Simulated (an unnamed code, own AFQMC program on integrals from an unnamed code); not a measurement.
# CH2Ge (singlet): quantum Monte Carlo beside coupled cluster at distance Ge1–C2 = 1.701 Å, cc-pVDZ

How near does AFQMC come to the top of the ladder for CH2Ge (singlet)?

Method: cc-pVDZ, frozen cores; program: unnamed code, Gaussian basis, and an in-house AFQMC program on its integrals; all values are calculated.

Plan: PBE (unrestricted); r2SCAN (unrestricted); PBE0 (unrestricted); B3LYP (unrestricted); wB97M-V (unrestricted); B2PLYP (unrestricted); CCSD(T) on RHF; CCSDT(Q) on RHF; Phaseless AFQMC, CISD trial on RHF; Free-projection AFQMC, CISD trial on RHF; Phaseless AFQMC, CISD trial on RHF; Phaseless AFQMC, CID trial on RHF; UHF; CCSD(T) on UHF; CCSDT(Q) on UHF; Phaseless AFQMC, CISD trial on UHF; Phaseless AFQMC, single-determinant trial on UHF; Free-projection AFQMC, CISD trial on UHF; Phaseless AFQMC, CISD trial on UHF; Phaseless AFQMC, CID trial on UHF.

7 further runs of the same task are left out: 7 that didn't finish.

## Step 1: The geometry

The geometry derives from a PBE0/def2-TZVP stationary point (not a proven minimum). One bond is set to the value named and the two fragments are kept rigid. No spin-orbit coupling is included. The filled d shell of Ge may be among the frozen orbitals whatever the setting's name suggests; the logs give the count.

4 atoms, charge 0, spin multiplicity 1.

Atoms are counted from 1 here; the program's logs count them from 0.

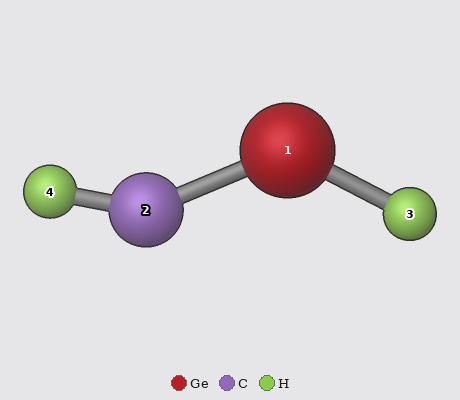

The structure; germanium red, carbon purple, hydrogen green; atoms are numbered from 1 in the order of the file.

## Step 2: PBE (unrestricted)

in.yaml reads:

```yaml
crystal:
  periodic: [false, false, false]
  atoms:
    - {symbol: Ge, position_ang: [0.000000, -0.042396, 0.251137]}
    - {symbol: C, position_ang: [0.000000, 0.196479, -1.432580]}
    - {symbol: H, position_ang: [0.000000, 0.984283, 1.379496]}
    - {symbol: H, position_ang: [0.000000, -0.270164, -2.407607]}
basis:
  gaussian: {orbitals: cc-pVDZ}
magnetization: {spin_polarized: true, initial_magnetization: 0}
hamiltonian: {xc: {name: PBE}}
output: {orbitals: {seedname: orbitals}}
```

Command:

```
> dft run in.yaml --threads 1 --pin off --events-out ev --progress --plain --max-ram 1382MiB
```

Output, cut to the lines that bear on the results:

```text
Functional definition: PBE
  name "PBE"
  cite "Perdew, Burke & Ernzerhof, Phys. Rev. Lett. 77, 3865 (1996) doi:10.1103/PhysRevLett.77.3865"
  parent pbe
[...]
671 factors; their error is unknown
[...]
mean field -57573.01938884 eV, -2115.7694381459 hartree, gradient 1.7e-5 eV, S^2 0.000000; 2 other end points of the search recorded, 0 dependent functions left out
reference -57573.01941415 eV, -2115.7694390757 hartree; 20, 20 occupied and 31, 31 virtual orbitals, 671 factors
Total energy: -57573.01941415 eV, -2115.7694390757 hartree
```

Wall time 1.4 s (1 thread of Arm Neoverse V2, shared host).

From the report: ⟨S²⟩ of the determinant 0.000 (pure singlet: 0.00).

## Step 3: r2SCAN (unrestricted)

Edit in.yaml of step 2 so:

```diff
@@ -10,3 +10,2 @@
 magnetization: {spin_polarized: true, initial_magnetization: 0}
-hamiltonian: {xc: {name: PBE}}
-output: {orbitals: {seedname: orbitals}}
+hamiltonian: {xc: {name: r2SCAN}}
```

Launched as before.

Output, cut to the lines that bear on the results:

```text
Functional definition: r2SCAN
  name "r2SCAN"
  cite "Furness, Kaplan, Ning, Perdew & Sun, J. Phys. Chem. Lett. 11, 8208 (2020) doi:10.1021/acs.jpclett.0c02405"
  cite "Furness, Kaplan, Ning, Perdew & Sun, J. Phys. Chem. Lett. 11, 9248 (2020) doi:10.1021/acs.jpclett.0c03077"
  parent r2scan
[...]
671 factors; their error is unknown
[...]
mean field -57581.94228855 eV, -2116.0973486620 hartree, gradient 5.9e-6 eV, S^2 0.066312; 6 other end points of the search recorded, 0 dependent functions left out
reference -57581.94229717 eV, -2116.0973489787 hartree; 20, 20 occupied and 31, 31 virtual orbitals, 671 factors
Total energy: -57581.94229717 eV, -2116.0973489787 hartree
```

Wall time 14 s (1 thread of Arm Neoverse V2, shared host).

From the report: ⟨S²⟩ of the determinant 0.066 (pure singlet: 0.00).

## Step 4: PBE0 (unrestricted)

Edit in.yaml of step 3 so:

```diff
@@ -10,2 +10,3 @@
 magnetization: {spin_polarized: true, initial_magnetization: 0}
-hamiltonian: {xc: {name: r2SCAN}}
+hamiltonian: {xc: {name: PBE0}}
+output: {orbitals: {seedname: orbitals}}
```

Same command.

Output, cut to the lines that bear on the results:

```text
Functional definition: PBE0
  name "PBE0"
  cite "Adamo & Barone, J. Chem. Phys. 110, 6158 (1999) doi:10.1063/1.478522"
  cite "Perdew, Burke & Ernzerhof, Phys. Rev. Lett. 77, 3865 (1996) doi:10.1103/PhysRevLett.77.3865"
  parent pbe
[...]
548 factors; integrals over basis functions are off by at most 1.1e-3 eV
[...]
mean field -57574.31846511 eV, -2115.8171783182 hartree, gradient 7.1e-6 eV, S^2 0.068213; 6 other end points of the search recorded, 0 dependent functions left out
reference -57574.31848455 eV, -2115.8171790326 hartree; 20, 20 occupied and 31, 31 virtual orbitals, 548 factors
Total energy: -57574.31848455 eV, -2115.8171790326 hartree
```

It took 5.5 s on 1 thread of Arm Neoverse V2, shared host.

From the report: ⟨S²⟩ of the determinant 0.068 (pure singlet: 0.00).

## Step 5: B3LYP (unrestricted)

Edit in.yaml of step 4 so:

```diff
@@ -10,3 +10,2 @@
 magnetization: {spin_polarized: true, initial_magnetization: 0}
-hamiltonian: {xc: {name: PBE0}}
-output: {orbitals: {seedname: orbitals}}
+hamiltonian: {xc: {name: B3LYP}}
```

Launched as before.

Output, cut to the lines that bear on the results:

```text
Functional definition: B3LYP
  name "B3LYP"
  cite "Stephens, Devlin, Chabalowski & Frisch, J. Phys. Chem. 98, 11623 (1994) doi:10.1021/j100096a001"
  cite "Becke, Phys. Rev. A 38, 3098 (1988) doi:10.1103/PhysRevA.38.3098"
  cite "Lee, Yang & Parr, Phys. Rev. B 37, 785 (1988) doi:10.1103/PhysRevB.37.785"
  cite "Vosko, Wilk & Nusair, Can. J. Phys. 58, 1200 (1980) doi:10.1139/p80-159"
[...]
548 factors; integrals over basis functions are off by at most 1.1e-3 eV
[...]
mean field -57584.24010206 eV, -2116.1817917508 hartree, gradient 2.6e-6 eV, S^2 0.000000; 2 other end points of the search recorded, 0 dependent functions left out
reference -57584.24028427 eV, -2116.1817984469 hartree; 20, 20 occupied and 31, 31 virtual orbitals, 548 factors
Total energy: -57584.24028427 eV, -2116.1817984469 hartree
```

Run time: 2.8 s. Hardware: 1 thread of Arm Neoverse V2, shared host.

From the report: ⟨S²⟩ of the determinant 0.000 (pure singlet: 0.00).

## Step 6: wB97M-V (unrestricted)

Edit in.yaml of step 5 so:

```diff
@@ -10,2 +10,3 @@
 magnetization: {spin_polarized: true, initial_magnetization: 0}
-hamiltonian: {xc: {name: B3LYP}}
+hamiltonian: {xc: {name: wB97M-V}}
+output: {orbitals: {seedname: orbitals}}
```

Launched as before.

Output, cut to the lines that bear on the results:

```text
Functional definition: wB97M-V
  name "wB97M-V"
  cite "Mardirossian & Head-Gordon, J. Chem. Phys. 144, 214110 (2016) doi:10.1063/1.4952647"
  cite "Becke, J. Chem. Phys. 107, 8554 (1997) doi:10.1063/1.475007"
  cite "Vydrov & Van Voorhis, J. Chem. Phys. 133, 244103 (2010) doi:10.1063/1.3521275"
  # Of w^i u^j: cxij and so on, Table III.
[...]
  gx(w, u) = 1 - cx + cx01*u + cx10*w
[...]
548 factors; integrals over basis functions are off by at most 1.1e-3 eV
161 factors; integrals over basis functions are off by at most 5.0e-6 eV
[...]
mean field -57579.01740947 eV, -2115.9898613382 hartree, gradient 6.5e-6 eV, S^2 0.000000; 2 other end points of the search recorded, 0 dependent functions left out
reference -57579.01744092 eV, -2115.9898624939 hartree; 20, 20 occupied and 31, 31 virtual orbitals, 548 factors
Total energy: -57579.01744092 eV, -2115.9898624939 hartree
```

Wall time 13 s (1 thread of Arm Neoverse V2, shared host).

From the report: ⟨S²⟩ of the determinant 0.000 (pure singlet: 0.00).

## Step 7: B2PLYP (unrestricted)

Edit in.yaml of step 6 so:

```diff
@@ -10,3 +10,3 @@
 magnetization: {spin_polarized: true, initial_magnetization: 0}
-hamiltonian: {xc: {name: wB97M-V}}
-output: {orbitals: {seedname: orbitals}}
+hamiltonian: {xc: {name: B2PLYP}}
+correlation: {electrons: outside_noble_gas}
```

The command is unchanged.

Output, cut to the lines that bear on the results:

```text
Functional definition: B2PLYP
  name "B2PLYP"
  cite "Grimme, J. Chem. Phys. 124, 034108 (2006) doi:10.1063/1.2148954"
  cite "Becke, Phys. Rev. A 38, 3098 (1988) doi:10.1103/PhysRevA.38.3098"
  cite "Lee, Yang & Parr, Phys. Rev. B 37, 785 (1988) doi:10.1103/PhysRevB.37.785"
[...]
548 factors; integrals over basis functions are off by at most 1.1e-3 eV
[...]
mean field -57568.22481531 eV, -2115.5932408182 hartree, gradient 1.9e-6 eV, S^2 0.516901; 10 other end points of the search recorded, 0 dependent functions left out
15 core orbitals not correlated: weight in the atoms' cores, before any rotation towards them, 0.997 or more for the frozen orbitals, at most 0.002 for the correlated occupied ones
reference -57568.22493430 eV, -2115.5932451912 hartree; 5, 5 occupied and 31, 31 virtual orbitals, 548 factors
second order -7.29992743 eV of doubles, -0.00000000 eV of singles
Total energy: -57570.19591471 eV, -2115.6656773852 hartree
```

It took 11 s on 1 thread of Arm Neoverse V2, shared host.

From the report: ⟨S²⟩ of the determinant 0.517 (pure singlet: 0.00). The determinant is far from a pure spin state, so its energy mixes those of several spin states (harmless only where they are near-degenerate, as at dissociation).

## Step 8: CCSD(T) on RHF

Edit in.yaml of step 7 so:

```diff
@@ -9,4 +9,3 @@
   gaussian: {orbitals: cc-pVDZ}
-magnetization: {spin_polarized: true, initial_magnetization: 0}
-hamiltonian: {xc: {name: B2PLYP}}
-correlation: {electrons: outside_noble_gas}
+magnetization: {spin_polarized: false}
+correlation: {method: ccsd_t, electrons: outside_noble_gas, hamiltonian_folder: ham}
```

Launched as before.

Output, cut to the lines that bear on the results:

```text
Functional definition: HF
  name "HF"
  cite "Fock, Z. Phys. 61, 126 (1930) doi:10.1007/BF01340294"
  parent pbe
[...]
548 factors; integrals over basis functions are off by at most 1.1e-3 eV
[...]
mean field -57530.38024832 eV, -2114.2024786334 hartree, gradient 3.2e-6 eV, S^2 0.000000; 0 other end points of the search recorded, 0 dependent functions left out; unrestricted orbitals would lower it
[...]
reference -57530.38024832 eV, -2114.2024786334 hartree; 5, 5 occupied and 31, 31 virtual orbitals, 548 factors
second order -6.31627376 eV of doubles, -0.00000000 eV of singles
cycle   1  -6.46245114 eV  change   -1.5e-1 eV  update   1.4e-1
[...]
cycle  11  -7.06326210 eV  change   -8.7e-6 eV  update   9.1e-6
perturbative correction -0.43774486 eV, -0.0160868268 hartree
Total energy: -57537.88125527 eV, -2114.4781355547 hartree
```

It took 0.93 s on 1 thread of Arm Neoverse V2, shared host.

From the report: correlation -7.5010 eV; T1 0.053; largest double amplitude 0.18.

This run also writes the integrals to the folder ham.

## Step 9: CCSDT(Q) on RHF

Edit in.yaml of step 8 so:

```diff
@@ -10,2 +10,2 @@
 magnetization: {spin_polarized: false}
-correlation: {method: ccsd_t, electrons: outside_noble_gas, hamiltonian_folder: ham}
+correlation: {method: ccsdt_q, electrons: outside_noble_gas}
```

The command is unchanged.

Output, cut to the lines that bear on the results:

```text
Functional definition: HF
  name "HF"
  cite "Fock, Z. Phys. 61, 126 (1930) doi:10.1007/BF01340294"
  parent pbe
[...]
977 factors; integrals over basis functions are off by at most 1.8e-7 eV
[...]
mean field -57530.38040449 eV, -2114.2024843726 hartree, gradient 6.1e-6 eV, S^2 0.000000; 0 other end points of the search recorded, 0 dependent functions left out; unrestricted orbitals would lower it
[...]
reference -57530.38040449 eV, -2114.2024843726 hartree; 5, 5 occupied and 31, 31 virtual orbitals, 977 factors
second order -6.31630255 eV of doubles, -0.00000000 eV of singles
cycle   1  -6.46245742 eV  change   -1.5e-1 eV  update   1.5e-1
[...]
cycle  19  -7.51125026 eV  change    8.4e-8 eV  update   2.1e-7
perturbative correction -0.05737473 eV, -0.0021084824 hartree
Total energy: -57537.94902948 eV, -2114.4806262106 hartree
```

Wall time 4.7 s (1 thread of Arm Neoverse V2, shared host).

From the report: correlation -7.5686 eV; T1 0.054; largest double amplitude 0.22.

## Step 10: Phaseless AFQMC, CISD trial on RHF

It reads the integrals that the CCSD(T) run on this determinant wrote.

Command:

```
> afqmc ham --method phaseless --trial cisd --walkers 70 --populations 1 --least-time 40 --time-step 0.005 --steps-per-block 50 --equilibration-blocks 28 --max-blocks 300 --target-error 0.00038 --factor-cut 1e-05 --seed 3762 --release-times 0.24,0.51,0.99,1.62,2.4 --release-step 0.03 --release-every 4 --taylor-order 6
```

Output:

```text
orbitals 36  electrons 5 5  factors 289 of 548
reference energy -2114.20247863 Eh
CCSD correlation -0.25956976 Eh in 13 cycles, weight of the determinant in the CISD state 0.7952
energy of the start -2114.462048 Eh
 block  time / (1/Eh)  mean weight  energy / Eh
     1     0.250  1.0004  -2114.458099
     2     0.500  0.9984  -2114.458824
     3     0.750  0.9981  -2114.458802
     4     1.000  1.0004  -2114.461902
     5     1.250  0.9994  -2114.467930
     6     1.500  1.0001  -2114.466669
     7     1.750  0.9994  -2114.465163
     8     2.000  0.9987  -2114.480295
     9     2.250  0.9995  -2114.480846
    10     2.500  1.0010  -2114.477987
    17     4.250  0.9977  -2114.471814
    25     6.250  1.0018  -2114.480648
    33     8.250  0.9992  -2114.495123
    41    10.250  0.9986  -2114.488888
    49    12.250  1.0001  -2114.479581
    57    14.250  1.0003  -2114.483876
    65    16.250  0.9996  -2114.481725
    73    18.250  0.9997  -2114.478277
    81    20.250  0.9998  -2114.480488
    89    22.250  0.9986  -2114.478837
    97    24.250  0.9998  -2114.468266
   105    26.250  1.0013  -2114.483202
   113    28.250  1.0007  -2114.482683
   121    30.250  1.0010  -2114.469055
   129    32.250  0.9994  -2114.464547
   137    34.250  1.0015  -2114.473368
   145    36.250  1.0002  -2114.480233
   153    38.250  0.9982  -2114.476259
   161    40.250  0.9992  -2114.470590
   169    42.250  1.0005  -2114.464688
   177    44.250  0.9990  -2114.470144
   185    46.250  0.9996  -2114.483873
   193    48.250  0.9989  -2114.470390
   201    50.250  1.0016  -2114.504409
   209    52.250  0.9994  -2114.470422
   217    54.250  0.9995  -2114.469454
   225    56.250  1.0007  -2114.475044
   233    58.250  1.0017  -2114.478700
   241    60.250  0.9997  -2114.479210
   249    62.250  1.0002  -2114.479543
   257    64.250  1.0011  -2114.474389
   265    66.250  0.9997  -2114.488963
   273    68.250  0.9985  -2114.476149
   281    70.250  1.0019  -2114.481429
   289    72.250  0.9989  -2114.486461
   297    74.250  0.9992  -2114.475802
   305    76.250  1.0006  -2114.477327
   313    78.250  0.9986  -2114.475236
   321    80.250  1.0000  -2114.465094
blocks merged  error / Eh  count
     1  0.000465  300
     2  0.000579  150
     4  0.000680  75
     8  0.000791  37
    16  0.000863  18
    32  0.001062  9
released: time / (1/Eh)  energy / Eh  error  mean overlap
  0.24  -2114.479053  0.000939  1.0032
  0.51  -2114.479549  0.001114  0.9933
  0.99  -2114.480116  0.000722  0.9838
  1.62  -2114.480102  0.000933  0.9894
  2.40  -2114.479123  0.000922  0.9997
energy -2114.478441 +/- 0.000863 Eh
```

Energy -57537.8896 ± 0.0235 eV. Caveats: constraint bias not in the error; error above the target. The error still grows with block length (0.0215 to 0.0289 eV), so the bar may be too small.

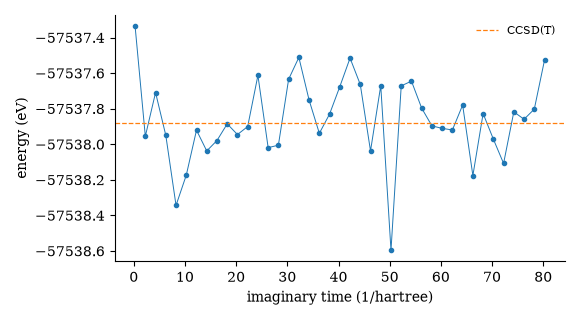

Block energies along the walk.

## Step 11: Free-projection AFQMC, CISD trial on RHF

It reads the integrals that the CCSD(T) run on this determinant wrote.

Command:

```
> afqmc ham --method free --trial cisd --walkers 70 --time-step 0.03 --max-blocks 80 --target-error 0.00038 --factor-cut 1e-05 --seed 4762 --times 0,0.21,0.42,0.81,1.2,1.8,2.4,3 --taylor-order 8
```

Output:

```text
orbitals 36  electrons 5 5  factors 289 of 548
reference energy -2114.20247863 Eh
CCSD correlation -0.25956976 Eh in 13 cycles, weight of the determinant in the CISD state 0.7952
repeat  energy at the last time / Eh  error
    10  -2114.479715  0.002553
    20  -2114.478926  0.001565
    30  -2114.480860  0.001780
    40  -2114.480236  0.001440
    50  -2114.479168  0.001341
    60  -2114.478997  0.001264
    70  -2114.478094  0.001121
    80  -2114.477714  0.001039
time / (1/Eh)  energy / Eh  error  mean overlap
  0.00  -2114.461474  0.000550  1.2578
  0.21  -2114.468601  0.000596  1.2451
  0.42  -2114.472102  0.000631  1.2490
  0.81  -2114.475974  0.000640  1.2505
  1.20  -2114.477481  0.000664  1.2534
  1.80  -2114.477850  0.000725  1.2624
  2.40  -2114.478703  0.000994  1.2916
  3.00  -2114.477714  0.001039  1.3366
energy -2114.477714 +/- 0.001039 Eh
```

Energy -57537.8698 ± 0.0283 eV. Caveats: remainder of the start not in the error; error above the target.

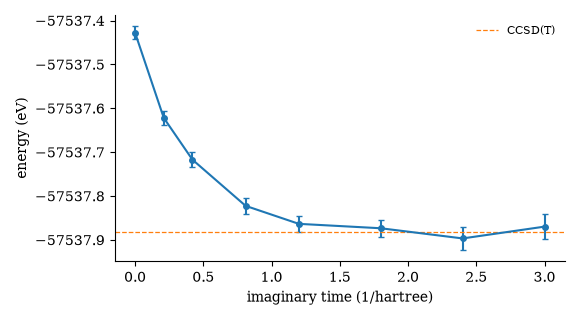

Energy against projection time, with error bars.

## Step 12: Phaseless AFQMC, CISD trial on RHF (settings varied)

It reads the integrals that the CCSD(T) run on this determinant wrote.

Command:

```
> afqmc ham --method phaseless --trial cisd --walkers 10 --populations 1 --least-time 40 --time-step 0.0025 --steps-per-block 50 --equilibration-blocks 48 --max-blocks 320 --target-error 0.00076 --factor-cut 0.0001 --seed 1342 --taylor-order 4
```

Output:

```text
orbitals 36  electrons 5 5  factors 236 of 548
reference energy -2114.20247863 Eh
CCSD correlation -0.25956852 Eh in 13 cycles, weight of the determinant in the CISD state 0.7952
energy of the start -2114.462047 Eh
 block  time / (1/Eh)  mean weight  energy / Eh
     1     0.125  1.0012  -2114.459135
     2     0.250  1.0040  -2114.457818
     3     0.375  1.0013  -2114.458472
     4     0.500  0.9997  -2114.458450
     5     0.625  1.0010  -2114.460629
     6     0.750  0.9990  -2114.459841
     7     0.875  0.9996  -2114.461421
     8     1.000  0.9992  -2114.461335
     9     1.125  1.0008  -2114.472004
    10     1.250  1.0012  -2114.465281
    19     2.375  1.0025  -2114.475731
    28     3.500  0.9992  -2114.484385
    37     4.625  1.0015  -2114.488051
    46     5.750  1.0016  -2114.469436
    55     6.875  0.9998  -2114.473782
    64     8.000  1.0014  -2114.470368
    73     9.125  0.9998  -2114.484553
    82    10.250  0.9985  -2114.482504
    91    11.375  0.9995  -2114.465992
   100    12.500  0.9994  -2114.466878
   109    13.625  0.9999  -2114.474832
   118    14.750  1.0020  -2114.472358
   127    15.875  1.0012  -2114.462410
   136    17.000  0.9983  -2114.476121
   145    18.125  1.0008  -2114.470882
   154    19.250  1.0022  -2114.463579
   163    20.375  0.9993  -2114.474964
   172    21.500  1.0007  -2114.466548
   181    22.625  0.9992  -2114.472986
   190    23.750  0.9987  -2114.470117
   199    24.875  0.9989  -2114.491147
   208    26.000  0.9985  -2114.477297
   217    27.125  1.0029  -2114.481012
   226    28.250  0.9996  -2114.467145
   235    29.375  1.0015  -2114.490570
   244    30.500  1.0015  -2114.491887
   253    31.625  0.9988  -2114.467574
   262    32.750  1.0010  -2114.467639
   271    33.875  0.9996  -2114.461921
   280    35.000  1.0034  -2114.454572
   289    36.125  1.0014  -2114.462441
   298    37.250  0.9987  -2114.462669
   307    38.375  0.9986  -2114.479241
   316    39.500  1.0007  -2114.512438
   325    40.625  0.9996  -2114.487721
   334    41.750  0.9985  -2114.470358
   343    42.875  0.9999  -2114.503728
   352    44.000  1.0016  -2114.472733
   361    45.125  1.0006  -2114.452352
blocks merged  error / Eh  count
     1  0.001144  320
     2  0.001518  160
     4  0.001894  80
     8  0.002254  40
    16  0.002827  20
    32  0.002852  10
energy -2114.476615 +/- 0.002827 Eh
```

Energy -57537.8399 ± 0.0769 eV. The run doesn't count as converged. Caveats: constraint bias not in the error; error not settled; error above the target.

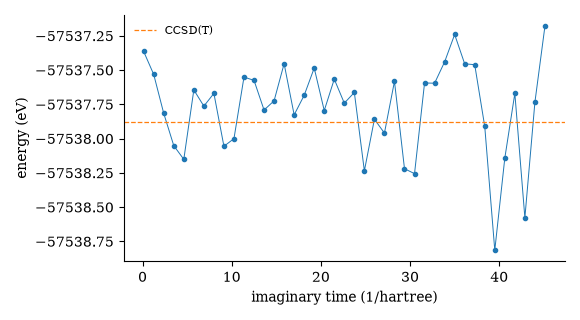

Block energies along the walk.

## Step 13: Phaseless AFQMC, CID trial on RHF (settings varied)

It reads the integrals that the CCSD(T) run on this determinant wrote.

Command:

```
> afqmc ham --method phaseless --trial cid --walkers 40 --populations 1 --least-time 40 --time-step 0.04 --steps-per-block 10 --equilibration-blocks 8 --max-blocks 18 --target-error 0.00076 --factor-cut 1e-05 --seed 5079 --taylor-order 6
```

Output:

```text
orbitals 36  electrons 5 5  factors 289 of 548
reference energy -2114.20247863 Eh
CCSD correlation -0.25956976 Eh in 13 cycles, weight of the determinant in the CISD state 0.7952
energy of the start -2114.461276 Eh
 block  time / (1/Eh)  mean weight  energy / Eh
     1     0.400  0.9885  -2114.454472
     2     0.800  1.0031  -2114.456334
     3     1.200  0.9892  -2114.463130
     4     1.600  0.9961  -2114.470776
     5     2.000  0.9976  -2114.466829
     6     2.400  0.9911  -2114.470994
     7     2.800  1.0036  -2114.483526
     8     3.200  1.0119  -2114.472376
     9     3.600  0.9974  -2114.471869
    10     4.000  0.9880  -2114.472607
    11     4.400  1.0111  -2114.471686
    12     4.800  1.0041  -2114.465821
    13     5.200  0.9923  -2114.472224
    14     5.600  0.9900  -2114.469443
    15     6.000  0.9765  -2114.467679
    16     6.400  1.0177  -2114.469536
    17     6.800  0.9874  -2114.473232
    18     7.200  1.0110  -2114.461001
    19     7.600  1.0260  -2114.479283
    20     8.000  1.0184  -2114.490740
    21     8.400  1.0272  -2114.513460
    22     8.800  1.0051  -2114.524311
    23     9.200  1.0027  -2114.539421
    24     9.600  0.9972  -2114.499532
    25    10.000  0.9916  -2114.510962
    26    10.400  1.0208  -2114.567066
blocks merged  error / Eh  count
     1  0.007042  18
     2  0.009347  9
energy -2114.490128 +/- 0.007042 Eh
```

Energy -57538.2076 ± 0.1916 eV. The run doesn't count as converged. Caveats: constraint bias not in the error; error not settled; halves of the run differ; error above the target.

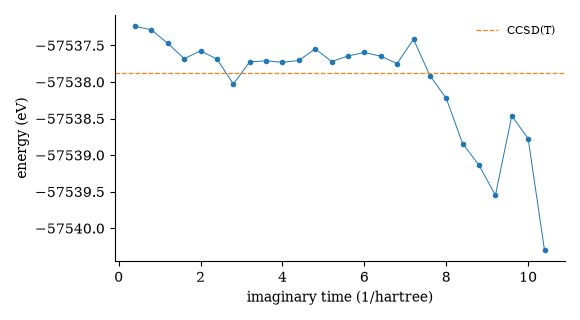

Block energies along the walk.

(Part 1 of 2 ends here.)
